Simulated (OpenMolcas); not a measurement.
## Co²⁺: multiconfigurational calculation

- system: Co²⁺, among 6 point charges of −2 e at 1.92 Å, trigonal prism (D3h), axial distortion 1.16, whose field is part of the energies.
- method: state-averaged CASSCF, active space 7 electrons in the shell 3d, basis ANO-RCC-VDZP, DKH2 scalar Hamiltonian, spin-orbit coupling by RASSI with atomic mean-field integrals (OpenMolcas)

The input:
```
&GATEWAY
Coord
1

Co 0.0 0.0 0.0
Basis=ANO-RCC-VDZP
Group=NoSym
NoMove
AngMom=0.0 0.0 0.0
AMFI
XField
6 Angstrom 0
1.609444 0.000000 1.046943 -2.000000
-0.804722 1.393819 1.046943 -2.000000
-0.804722 -1.393819 1.046943 -2.000000
1.609444 0.000000 -1.046943 -2.000000
-0.804722 1.393819 -1.046943 -2.000000
-0.804722 -1.393819 -1.046943 -2.000000
&SEWARD
&RASSCF
FileOrb=start.orb
Symmetry=1
Spin=4
nActEl=7 0 0
Inactive=9
Ras2=5
CIRoot=10 10 1
SDav=10
CIMx=300
Iter=120 100
PrWF=0.3
OrbListing=Nothing
MaxOrb=0
SupSym
1
10 10 11 12 13 14 23 24 25 26 27
>>> COPY $Project.JobIph JOB001
&RASSCF
FileOrb=start.orb
Symmetry=1
Spin=2
nActEl=7 0 0
Inactive=9
Ras2=5
CIRoot=40 40 1
SDav=40
CIMx=300
Iter=120 100
PrWF=0.3
OrbListing=Nothing
MaxOrb=0
SupSym
1
10 10 11 12 13 14 23 24 25 26 27
>>> COPY $Project.JobIph JOB002
&RASSI
NrOfJobIphs=2 10 40
1 2 3 4 5 6 7 8 9 10
1 2 3 4 5 6 7 8 9 10 11 12 13 14 15 16 17 18 19 20 21 22 23 24 25 26 27
28 29 30 31 32 33 34 35 36 37 38 39 40
IphNames
JOB001
JOB002
EJob
SpinOrbit
DIPRint=1.0
SOCoupling=1000.0
Subsets=2
Property=9
'ANGMOM' 1 'ANGMOM' 2 'ANGMOM' 3 'MLTPL  1' 1 'MLTPL  1' 2 'MLTPL  1' 3
'AMFI' 1 'AMFI' 2 'AMFI' 3
SOProperty=3
'ANGMOM' 1 'ANGMOM' 2 'ANGMOM' 3
```

The file start.orb holds starting orbitals from an earlier step. A driver script formed the levels outside the program, from RASSI's spin-orbit matrix and the active-space energies, averaged over the components of each term or state.

Command:
```bash
OMP_NUM_THREADS=1 MOLCAS_MEM=1689 MOLCAS_PROJECT=a pymolcas a.inp > a.log  # once for each step of the input, in one work folder
```

Output (extracts):
```
--- SEWARD ---
Basis set label: CO.ANO-RCC...5S4P2D1F.

      Electronic valence basis set:
      ------------------
      Associated Effective Charge  27.000000 au
      Associated Actual Charge     27.000000 au
      Nuclear Model: Point charge

      Shell  nPrim  nBasis  Cartesian Spherical Contaminant
         s      21       5        X
         p      15       4        X
         d      10       2                 X
         f       6       1                 X
                  Relativistic Douglas-Kroll-Hess integrals:
                    - DKH order of Hamiltonian: 2
                    - DKH order of Properties : 0
                  Atomic mean-field integrals
--- RASSCF ---
Wave function specifications:
      -----------------------------

      Number of closed shell electrons          18
      Number of electrons in active shells       7
      Max number of holes in RAS1 space          0
      Max nr of electrons in RAS3 space          0
      Number of inactive orbitals                9
      Number of active orbitals                  5
      Number of secondary orbitals              20
      Spin quantum number                      1.5
      State symmetry                             1
Orbital specifications:
      -----------------------

      Symmetry species                           1
                                                 a
      Frozen orbitals                            0
      Inactive orbitals                          9
      Active orbitals                            5
      RAS1 orbitals                              0
      RAS2 orbitals                              5
      RAS3 orbitals                              0
      Secondary orbitals                        20
      Deleted orbitals                           0
      Number of basis functions                 34
      Number of CSFs                            10
      Number of root(s) required                10
      Iter CI   SX   CI       RASSCF       Energy    max ROT     max BLB   max BLB  Level Ln srch  Step   QN
          iter iter root      energy       change     param      element    value   shift minimum  type update
 Nr of preliminary CI iterations:   1
      Total energies have been shifted. Add                -1000.00 au
        1   1    6    0  -397.55398587    0.00E+00  -8.88E-02   13  26 1  2.19E-01*  0.00   0.00    SX    NO
        2   1    6    0  -397.56949292   -1.55E-02*  7.95E-02    9  22 1  2.26E-01*  0.00   0.00    SX    NO
        3   1    6    0  -397.57125094   -1.76E-03*  6.92E-02    7  20 1 -1.99E-01*  0.00   0.00    SX    NO
        4   1    6    0  -397.57784191   -6.59E-03* -6.70E-02    9  22 1  1.87E-01*  0.00   0.00    SX    NO
        5   1    6    0  -397.57844939   -6.07E-04*  2.89E-02    8  21 1 -1.79E-01*  0.00   0.51    LS   YES
        6   1    5    0  -397.60606668   -2.76E-02*  4.65E-03    7  20 1 -1.92E-02*  0.00   1.14    QN   YES
        7   1    5    0  -397.60651248   -4.46E-04*  4.06E-04    9  22 1  1.72E-03*  0.00   0.93    QN   YES
        8   1    3    0  -397.60651512   -2.63E-06*  2.26E-05   12  25 1 -4.47E-05   0.00   1.00    QN   YES
        9   1    3    0  -397.60651512   -4.19E-09  -8.58E-06   12  25 1 -1.29E-05   0.00   1.31    QN   YES
      Convergence after  9 iterations
       10   1    3    0  -397.60651512   -2.65E-10  -8.58E-06    9  22 1 -9.29E-07   0.00   1.31    QN   YES
      Natural orbitals and occupation numbers for root  1
      sym 1:   1.000000   1.000000   2.000000   1.000000   2.000000
      Natural orbitals and occupation numbers for root  2
      sym 1:   2.000000   2.000000   1.000000   1.000000   1.000000
      Natural orbitals and occupation numbers for root  3
      sym 1:   1.000000   1.766213   1.233787   1.766213   1.233787
::    RASSCF root number  1 Total energy:  -1397.64458595
::    RASSCF root number  2 Total energy:  -1397.64458594
::    RASSCF root number  3 Total energy:  -1397.63313547
::    RASSCF root number  4 Total energy:  -1397.63313547
::    RASSCF root number  5 Total energy:  -1397.62313572
::    RASSCF root number  6 Total energy:  -1397.62313572
::    RASSCF root number  7 Total energy:  -1397.62302953
::    RASSCF root number  8 Total energy:  -1397.55078484
::    RASSCF root number  9 Total energy:  -1397.55078484
::    RASSCF root number 10 Total energy:  -1397.53883775
--- RASSCF ---
Wave function specifications:
      -----------------------------

      Number of closed shell electrons          18
      Number of electrons in active shells       7
      Max number of holes in RAS1 space          0
      Max nr of electrons in RAS3 space          0
      Number of inactive orbitals                9
      Number of active orbitals                  5
      Number of secondary orbitals              20
      Spin quantum number                      0.5
      State symmetry                             1
Orbital specifications:
      -----------------------

      Symmetry species                           1
                                                 a
      Frozen orbitals                            0
      Inactive orbitals                          9
      Active orbitals                            5
      RAS1 orbitals                              0
      RAS2 orbitals                              5
      RAS3 orbitals                              0
      Secondary orbitals                        20
      Deleted orbitals                           0
      Number of basis functions                 34
      Number of CSFs                            40
      Number of root(s) required                40
      Iter CI   SX   CI       RASSCF       Energy    max ROT     max BLB   max BLB  Level Ln srch  Step   QN
          iter iter root      energy       change     param      element    value   shift minimum  type update
 Nr of preliminary CI iterations:   1
      Total energies have been shifted. Add                -1000.00 au
        1   1    4    0  -397.48548255    0.00E+00   7.21E-03   13  26 1 -1.61E-02*  0.00   0.00    SX    NO
        2   1    5    0  -397.48561370   -1.31E-04* -5.35E-03    7  22 1 -1.87E-02*  0.00   0.00    SX    NO
        3   1    5    0  -397.48561490   -1.21E-06* -5.72E-03    7  22 1  1.60E-02*  0.00   0.00    SX    NO
        4   1    5    0  -397.48560929    5.61E-06*  5.71E-03    7  22 1 -1.66E-02*  0.00   0.00    SX    NO
        5   1    5    0  -397.48560693    2.36E-06*  3.96E-03    7  22 1  1.66E-02*  0.00   0.50    SX   YES
        6   1    5    0  -397.48581493   -2.08E-04* -1.08E-03    7  22 1 -6.33E-03*  0.00   0.72    QN   YES
        7   1    4    0  -397.48585034   -3.54E-05*  1.06E-05    9  20 1 -4.81E-05   0.00   1.01    QN   YES
        8   1    2    0  -397.48585034   -2.98E-09   1.23E-07    7  22 1  1.46E-06   0.00   1.00    QN   YES
      Convergence after  8 iterations
        9   1    2    0  -397.48585034    3.18E-12   1.23E-07    9  20 1  2.27E-07   0.00   1.00    QN   YES
      Natural orbitals and occupation numbers for root  1
      sym 1:   1.160322   1.839678   1.419839   1.160322   1.419839
      Natural orbitals and occupation numbers for root  2
      sym 1:   1.160322   1.839678   1.419839   1.160322   1.419839
      Natural orbitals and occupation numbers for root  3
      sym 1:   1.808646   1.823625   1.039413   1.164157   1.164157
::    RASSCF root number  1 Total energy:  -1397.55387412
::    RASSCF root number  2 Total energy:  -1397.55387412
::    RASSCF root number  3 Total energy:  -1397.55217387
::    RASSCF root number  4 Total energy:  -1397.55217386
::    RASSCF root number  5 Total energy:  -1397.55045612
::    RASSCF root number  6 Total energy:  -1397.55045612
::    RASSCF root number  7 Total energy:  -1397.54936544
::    RASSCF root number  8 Total energy:  -1397.54779253
::    RASSCF root number  9 Total energy:  -1397.54779253
::    RASSCF root number 10 Total energy:  -1397.53256941
::    RASSCF root number 11 Total energy:  -1397.53256941
::    RASSCF root number 12 Total energy:  -1397.52778922
::    RASSCF root number 13 Total energy:  -1397.52229703
::    RASSCF root number 14 Total energy:  -1397.52229702
::    RASSCF root number 15 Total energy:  -1397.51952660
::    RASSCF root number 16 Total energy:  -1397.51952660
::    RASSCF root number 17 Total energy:  -1397.51864658
::    RASSCF root number 18 Total energy:  -1397.51864657
::    RASSCF root number 19 Total energy:  -1397.51675988
::    RASSCF root number 20 Total energy:  -1397.51675988
::    RASSCF root number 21 Total energy:  -1397.51507750
::    RASSCF root number 22 Total energy:  -1397.51507750
::    RASSCF root number 23 Total energy:  -1397.51274423
::    RASSCF root number 24 Total energy:  -1397.50889270
::    RASSCF root number 25 Total energy:  -1397.50620390
::    RASSCF root number 26 Total energy:  -1397.50620389
::    RASSCF root number 27 Total energy:  -1397.49784368
::    RASSCF root number 28 Total energy:  -1397.49784367
::    RASSCF root number 29 Total energy:  -1397.43745169
::    RASSCF root number 30 Total energy:  -1397.43745169
--- RASSI ---
SPIN-FREE ENERGIES:
  (Shifted by EMIN (a.u.) =      -1397.6445859464)

 SF State       Relative EMIN(au)   Rel lowest level(eV)    D:o, cm**(-1)      L_eff

     1             0.0000000000        0.0000000000              0.0000         3.0
     2             0.0000000086        0.0000002340              0.0019         3.0
     3             0.0114504722        0.3115832218           2513.0882         3.0
     4             0.0114504786        0.3115833949           2513.0896         3.0
     5             0.0214502284        0.5836904500           4707.7810         3.0
     6             0.0214502284        0.5836904500           4707.7810         3.0
     7             0.0215564155        0.5865799489           4731.0864         3.0
    11             0.0907118301        2.4683946463          19908.9455         4.1
    12             0.0907118301        2.4683946463          19908.9455         4.1
    13             0.0924120773        2.5146607290          20282.1066         4.0
    14             0.0924120828        2.5146608800          20282.1078         4.0
     8             0.0938011027        2.5524580369          20586.9624         1.1
     9             0.0938011103        2.5524582427          20586.9641         1.1
    15             0.0941298292        2.5614031399          20659.1096         4.0
    16             0.0941298305        2.5614031742          20659.1098         4.0
    17             0.0952205034        2.5910818954          20898.4849         3.9
    18             0.0967934207        2.6338831578          21243.7003         4.0
    19             0.0967934207        2.6338831578          21243.7003         4.0
    10             0.1057481974        2.8775550435          23209.0466         1.0
    20             0.1120165360        3.0481252274          24584.7879         5.0
    21             0.1120165360        3.0481252274          24584.7879         5.0
    22             0.1167967223        3.1782007222          25633.9176         3.0
    23             0.1222889201        3.3276510378          26839.3157         1.5
    24             0.1222889238        3.3276511403          26839.3165         1.5
    25             0.1250593454        3.4030381507          27447.3537         4.2
    26             0.1250593497        3.4030382694          27447.3547         4.2
    27             0.1259393709        3.4269848654          27640.4970         4.2
    28             0.1259393746        3.4269849646          27640.4978         4.2
    29             0.1278260628        3.4783243681          28054.5780         4.9
    30             0.1278260628        3.4783243681          28054.5780         4.9
    31             0.1295084439        3.5241042879          28423.8180         5.0
    32             0.1295084439        3.5241042879          28423.8180         5.0
    33             0.1318417125        3.5875957609          28935.9112         4.0
    34             0.1356932455        3.6924013133          29781.2250         2.1
    35             0.1383820447        3.7655672670          30371.3482         3.0
    36             0.1383820515        3.7655674524          30371.3497         3.0
    37             0.1467422706        3.9930606036          32206.2057         3.2
    38             0.1467422755        3.9930607384          32206.2068         3.2
    39             0.2071342548        5.6364102112          45460.7142         3.0
    40             0.2071342548        5.6364102112          45460.7142         3.0
Eigenvalues of complex Hamiltonian:
   -----------------------------------
  (Shifted by EMIN (a.u.) =      -1397.6445859464)

 SO State       Relative EMIN(au)   Rel lowest level(eV)    D:o, cm**(-1)     J-value

     1            -0.0027697698        0.0000000000              0.0000         2.7
     2            -0.0027697698        0.0000000000              0.0000         2.7
     3            -0.0015897972        0.0321086909            258.9741         3.3
     4            -0.0015897972        0.0321086909            258.9741         3.3
     5            -0.0000511542        0.0739772991            596.6672         3.4
     6            -0.0000511542        0.0739772991            596.6672         3.4
     7             0.0018590005        0.1259552591           1015.8977         3.0
     8             0.0018590005        0.1259552591           1015.8977         3.0
     9             0.0105440959        0.3622887437           2922.0558         2.7
    10             0.0105440959        0.3622887437           2922.0558         2.7
    11             0.0109304217        0.3728012027           3006.8445         3.3
    12             0.0109304217        0.3728012027           3006.8445         3.3
    13             0.0109742385        0.3739935208           3016.4612         3.7
    14             0.0109742385        0.3739935208           3016.4612         3.7
    15             0.0124905864        0.4152554488           3349.2611         3.0
    16             0.0124905864        0.4152554488           3349.2611         3.0
    17             0.0174622782        0.5505420752           4440.4213         1.7
    18             0.0174622782        0.5505420752           4440.4213         1.7
    19             0.0202234492        0.6256773648           5046.4283         2.0
    20             0.0202234492        0.6256773648           5046.4283         2.0
    21             0.0220046208        0.6741455128           5437.3503         2.8
    22             0.0220046208        0.6741455128           5437.3503         2.8
    23             0.0227234870        0.6937068579           5595.1231         2.6
    24             0.0227234870        0.6937068579           5595.1231         2.6
    25             0.0227834897        0.6953396148           5608.2922         1.9
    26             0.0227834897        0.6953396148           5608.2922         1.9
    27             0.0251739979        0.7603886568           6132.9481         1.5
    28             0.0251739979        0.7603886568           6132.9481         1.5
    29             0.0883218223        2.4787284987          19992.2936         1.8
    30             0.0883218223        2.4787284987          19992.2936         1.8
    31             0.0912748905        2.5590855762          20640.4172         4.1
    32             0.0912748905        2.5590855762          20640.4172         4.1
    33             0.0918150356        2.5737836728          20758.9653         3.6
    34             0.0918150356        2.5737836728          20758.9653         3.6
    35             0.0919508011        2.5774780426          20788.7624         4.4
    36             0.0919508011        2.5774780426          20788.7624         4.4
    37             0.0924727235        2.5916802735          20903.3111         1.6
    38             0.0924727235        2.5916802735          20903.3111         1.6
    39             0.0927738717        2.5998749325          20969.4055         1.9
    40             0.0927738717        2.5998749325          20969.4055         1.9
    41             0.0929170155        2.6037700743          21000.8219         1.8
Weights of the five most important spin-orbit-free states for each spin-orbit state.

 SO State  Total energy (au)           Spin-free states, spin, and weights
 -------------------------------------------------------------------------------------------------------
    1        -0.002770       1 1.5  0.4963    2 1.5  0.4963    6 1.5  0.0030    5 1.5  0.0030   19 0.5  0.0006
    2        -0.002770       1 1.5  0.4963    2 1.5  0.4963    5 1.5  0.0030    6 1.5  0.0030   18 0.5  0.0006
    3        -0.001590       1 1.5  0.4774    2 1.5  0.4774    3 1.5  0.0185    4 1.5  0.0185    5 1.5  0.0033
    4        -0.001590       1 1.5  0.4774    2 1.5  0.4774    3 1.5  0.0185    4 1.5  0.0185    6 1.5  0.0033
    5        -0.000051       2 1.5  0.4686    1 1.5  0.4685    3 1.5  0.0282    4 1.5  0.0282    6 1.5  0.0021
    6        -0.000051       2 1.5  0.4686    1 1.5  0.4685    3 1.5  0.0282    4 1.5  0.0282    6 1.5  0.0021
    7         0.001859       2 1.5  0.4726    1 1.5  0.4726    3 1.5  0.0263    4 1.5  0.0263    7 1.5  0.0014
    8         0.001859       2 1.5  0.4726    1 1.5  0.4726    3 1.5  0.0263    4 1.5  0.0263    7 1.5  0.0014
    9         0.010544       3 1.5  0.4808    4 1.5  0.4808    2 1.5  0.0183    1 1.5  0.0183    6 1.5  0.0005
   10         0.010544       3 1.5  0.4808    4 1.5  0.4808    2 1.5  0.0183    1 1.5  0.0183    5 1.5  0.0005
   11         0.010930       3 1.5  0.4460    4 1.5  0.4459    7 1.5  0.0493    2 1.5  0.0282    1 1.5  0.0282
   12         0.010930       3 1.5  0.4460    4 1.5  0.4459    7 1.5  0.0493    2 1.5  0.0282    1 1.5  0.0282
```

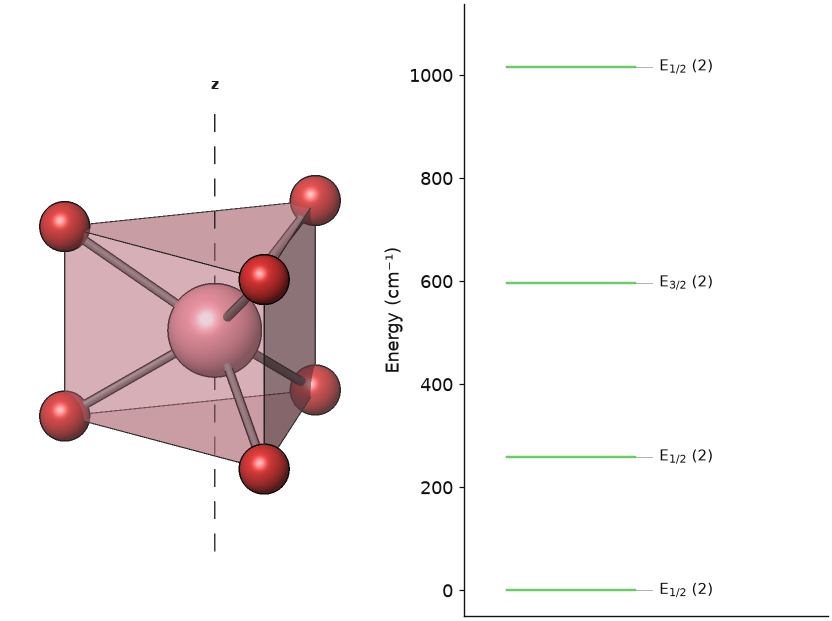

**Figure 1.** Co²⁺ (3d⁷) among 6 point charges of −2 e at 1.92 Å, arranged as: trigonal prism (D3h), axial distortion 1.16, with its levels. Labels give the representation in O, Td, D4 or D3 as the site allows (double group for half-integer spin) where it could be assigned and, in brackets, the degeneracy; spin-free states, where drawn, share the zero of the spin-orbit levels. The ground level is E₁/₂, a Kramers doublet, 100 % from states of spin multiplicity 4. Its principal g values are 0.00, 0.00 and 9.99, easy-axis. The next level lies at 259 cm⁻¹ (E₁/₂).

Summary:

- outcome: converged
- energy of the lowest spin-free term: −1397.64459 hartree
- energy of the lowest spin-orbit level: −1397.64736 hartree
- largest spread among components of a term: 0.0 cm⁻¹
- hardware: 1 thread of Arm Neoverse V2, 24 GiB of memory available, shared host
- wall time: 8.5 s
- peak memory: 0.35 GiB

Notes:

Without dynamic correlation the splittings between terms come out too large, often by 20 to 50 %. To bear in mind: point charges lack covalency, field too small at true ligand charges; small active space favours high spin, ground spin may be wrong.
